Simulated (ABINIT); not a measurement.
# NaHO (R3m): RPA correlation energy against the basis, part 2 of 2

How does the RPA correlation energy of NaHO (R3m) approach its basis limit?

ABINIT 10.8.3.22 (patched build); LDA and many-body steps on it, plane waves.

So far. Step 2 (Empty states on the mesh, 4×4×4 mesh, 113 bands): On this mesh the gap is 3.075 eV. Step 3 (RPA energy: 4×4×4 mesh, 23 bands, screening to 43.5 eV): Local fields lower ε∞ by 7 %. On a Γ-centred mesh this coarse the value itself is usually too large, while a short band sum pulls it down.

## 5. RPA energy: 4×4×4 mesh, 69 bands, screening to 108.8 eV

Level of this step: RPA screening on LDA, plane waves, norm-conserving pseudopotentials (ABINIT).

run.abi

```
acell 3*1.0 Angstrom
rprim 
  1.905653384186 1.100229494321 2.540512334809
  -1.905653384186 1.100229494321 2.540512334809
  0.000000000000 -2.200458988704 2.540512334782
ntypat 3
znucl 11 1 8
natom 3
typat 1 2 3
xred 
  0.014030000000 0.014030000000 0.014030000000
  0.613306000000 0.613306000000 0.613306000000
  0.485869000000 0.485869000000 0.485869000000
pp_dirpath "pseudos"
pseudos "Na.upf, H.upf, O.upf"
ecut 38
ngkpt 4 4 4
nshiftk 1
shiftk 0 0 0
kptopt 1
chksymbreak 0
istwfk *1
occopt 1
irdwfk 1
optdriver 3
nband 69
ecuteps 4
inclvkb 2
awtr 1
symchi 1
gwcalctyp 1
nfreqre 0
nfreqim 8
gwrpacorr 1
indata_prefix "in"
outdata_prefix "out"
tmpdata_prefix "tmp"
```

Launch:

```sh
> abinit run.abi > log
```

Numbers of over 12 decimals in the logs are rounded to 6 here.

The log of the run:

```text
.Version 10.8.3.22 of ABINIT. v10.8.2 released Aug 2026.

 Symmetries : space group R3 m (#160); Bravais hR (rhombohedral)
[... echo of the input left out ...]
== DATASET  1 ==================================================================
-   mpi_nproc: 1, omp_nthreads: -1 (-1 if OMP is not activated)

--- !DatasetInfo
iteration_state: {dtset: 1, }
dimensions: {natom: 3, nkpt: 13, mband: 69, nsppol: 1, nspinor: 1, nspden: 1, mpw: 2428, }
cutoff_energies: {ecut:  38.0, pawecutdg:  -1.0, }
[...]
[... chi0 elements left out ...]
  [... further frequencies ...]

 For q-point:  0.000010 0.000020 0.000030
  dielectric constant =   2.3855
  dielectric constant without local fields =   2.6106

  Average fulfillment of the sum rule on Im[epsilon] for q-point    1 :     55.91  [%]
[... wings left out ...]
  q-point number  2        q = ( 0.250000, 0.000000, 0.000000) [r.l.u.]
--------------------------------------------------------------------------------
[... chi0 elements left out ...]
  [... further frequencies ...]

  Average fulfillment of the sum rule on Im[epsilon] for q-point    2 :     68.49  [%]

 [... 11 further q-points ...]
```

Elapsed: 47 s, on 1 MPI rank of Intel Xeon Platinum 8375C at 2.90GHz (Ice Lake), shared host; peak memory 0.29 GiB.

This step gave:

```yaml
eps_infinity_with_local_fields_on_this_mesh_along_the_program_s_q_direction: 2.385
the_same_without_local_fields: 2.611
plasma_frequency: 26.27 eV
plane_waves_in_the_screening_matrix: 89
rpa_correlation_energy: -8.757 eV
```

## 6. RPA energy: 4×4×4 mesh, 103 bands, screening to 144.2 eV

Edit run.abi of step 5 so:

```diff
@@ -25,4 +25,4 @@
 optdriver 3
-nband 69
-ecuteps 4
+nband 103
+ecuteps 5.3
 inclvkb 2
```

Launch:

```sh
> abinit run.abi > log
```

The log of the run:

```text
.Version 10.8.3.22 of ABINIT. v10.8.2 released Aug 2026.

 Symmetries : space group R3 m (#160); Bravais hR (rhombohedral)
[... echo of the input left out ...]
== DATASET  1 ==================================================================
-   mpi_nproc: 1, omp_nthreads: -1 (-1 if OMP is not activated)

--- !DatasetInfo
iteration_state: {dtset: 1, }
dimensions: {natom: 3, nkpt: 13, mband: 103, nsppol: 1, nspinor: 1, nspden: 1, mpw: 2428, }
cutoff_energies: {ecut:  38.0, pawecutdg:  -1.0, }
[...]
[... chi0 elements left out ...]
  [... further frequencies ...]

 For q-point:  0.000010 0.000020 0.000030
  dielectric constant =   2.3807
  dielectric constant without local fields =   2.6151

  Average fulfillment of the sum rule on Im[epsilon] for q-point    1 :     67.25  [%]
[... wings left out ...]
  q-point number  2        q = ( 0.250000, 0.000000, 0.000000) [r.l.u.]
--------------------------------------------------------------------------------
[... chi0 elements left out ...]
  [... further frequencies ...]

  Average fulfillment of the sum rule on Im[epsilon] for q-point    2 :     78.02  [%]

 [... 11 further q-points ...]
```

Wall time 1.7 min (1 MPI rank); peak memory 0.43 GiB.

This step gave:

```yaml
eps_infinity_with_local_fields_on_this_mesh_along_the_program_s_q_direction: 2.381
the_same_without_local_fields: 2.615
plasma_frequency: 26.27 eV
plane_waves_in_the_screening_matrix: 131
rpa_correlation_energy: -10.99 eV
```

## 7. RPA energy: 4×4×4 mesh, 41 bands, screening to 136.1 eV, 14 frequencies

Edit run.abi of step 6 so:

```diff
@@ -25,4 +25,4 @@
 optdriver 3
-nband 103
-ecuteps 5.3
+nband 41
+ecuteps 5
 inclvkb 2
@@ -32,3 +32,3 @@
 nfreqre 0
-nfreqim 8
+nfreqim 14
 gwrpacorr 1
```

Launch:

```sh
> abinit run.abi > log
```

The log of the run:

```text
.Version 10.8.3.22 of ABINIT. v10.8.2 released Aug 2026.

 Symmetries : space group R3 m (#160); Bravais hR (rhombohedral)
[... echo of the input left out ...]
== DATASET  1 ==================================================================
-   mpi_nproc: 1, omp_nthreads: -1 (-1 if OMP is not activated)

--- !DatasetInfo
iteration_state: {dtset: 1, }
dimensions: {natom: 3, nkpt: 13, mband: 41, nsppol: 1, nspinor: 1, nspden: 1, mpw: 2428, }
cutoff_energies: {ecut:  38.0, pawecutdg:  -1.0, }
[...]
[... chi0 elements left out ...]
  [... further frequencies ...]

 For q-point:  0.000010 0.000020 0.000030
  dielectric constant =   2.3720
  dielectric constant without local fields =   2.5976

  Average fulfillment of the sum rule on Im[epsilon] for q-point    1 :     38.08  [%]
[... wings left out ...]
  q-point number  2        q = ( 0.250000, 0.000000, 0.000000) [r.l.u.]
--------------------------------------------------------------------------------
[... chi0 elements left out ...]
  [... further frequencies ...]

  Average fulfillment of the sum rule on Im[epsilon] for q-point    2 :     53.76  [%]

 [... 11 further q-points ...]
```

The job ended after 38 s (1 MPI rank; peak memory 0.2 GiB).

Numbers from this step:

```
ε∞ with local fields, on this mesh, along the program's q direction : 2.372
the same without local fields                                       : 2.598
plasma frequency                                                    : 26.27 eV
plane waves in the screening matrix                                 : 113
RPA correlation energy                                              : -7.287 eV
```

## 8. The rungs together

Times are wall times on 1 MPI rank of Intel Xeon Platinum 8375C at 2.90GHz (Ice Lake), shared host, good to a factor of about two.

| bands | cutoff (eV) | plane waves | frequencies | E_c (eV/atom) | time |
| --- | --- | --- | --- | --- | --- |
| 23 | 43.5 | 21 | 8 | -0.997 | 9.9 s |
| 41 | 70.7 | 51 | 8 | -1.995 | 23 s |
| 69 | 108.8 | 89 | 8 | -2.919 | 47 s |
| 103 | 144.2 | 131 | 8 | -3.664 | 1.7 min |
| 41 | 136.1 | 113 | 14 | -2.429 | 38 s |

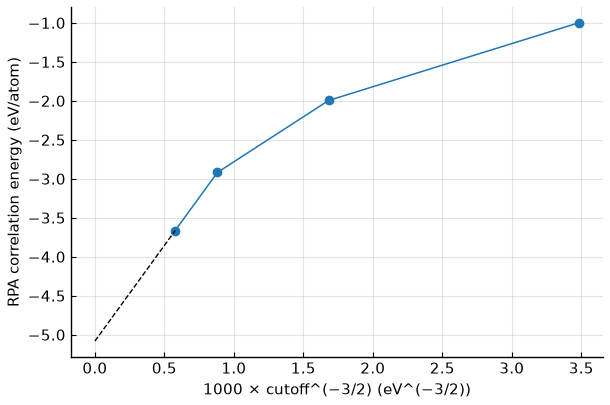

Correlation energy against the cutoff to the power −3/2; dashed, the line to the limit.

## 9. What came out

```
4×4×4 mesh, 23 bands, screening to 43.5 eV   : -0.997 eV/atom
4×4×4 mesh, 41 bands, screening to 70.7 eV   : -1.995 eV/atom
4×4×4 mesh, 69 bands, screening to 108.8 eV  : -2.919 eV/atom
4×4×4 mesh, 103 bands, screening to 144.2 eV : -3.664 eV/atom
limit by the two highest rungs               : -5.08 eV/atom
```

What this shows: Rows off the diagonal of bands and cutoff are checks and stay out of the ladder. The energy is still falling: −0.745 eV/atom over the last rung. A line in cutoff^(−3/2) puts the limit near -5.08 eV/atom, 39 % beyond the top rung; the pair below gives -3.94, so the estimate is rough. The value holds the valence electrons of these pseudopotentials alone, on one mesh; differences between structures converge far faster than the total.

[Paths, hosts, dates, memory and timing lines, banners, echoed tables and standing remarks are left out of the program output.]

[Logs are printed without paths, hosts, clocks, repeated set-up lines and the standing remarks that a program may print on its own settings, such as how far it seeks lower states.]

[Runs of the session that timed out or met a known fault of the program may be left out.]

[Hosts, paths, dates, database ids (printed as entryN), source tags and the programs' standing remarks are cut or masked in the printed files.]

[G0W0 gaps are taken among the corrected bands and points alone; a level outside them can change the order at an edge.]

[Where the unnamed code stands beside ABINIT at settings called matched, ABINIT's density can come from a denser mesh and the files from another edition; pairs whose starting gaps differed by over 0.03 eV were left out, so agreement reads better than it is.]
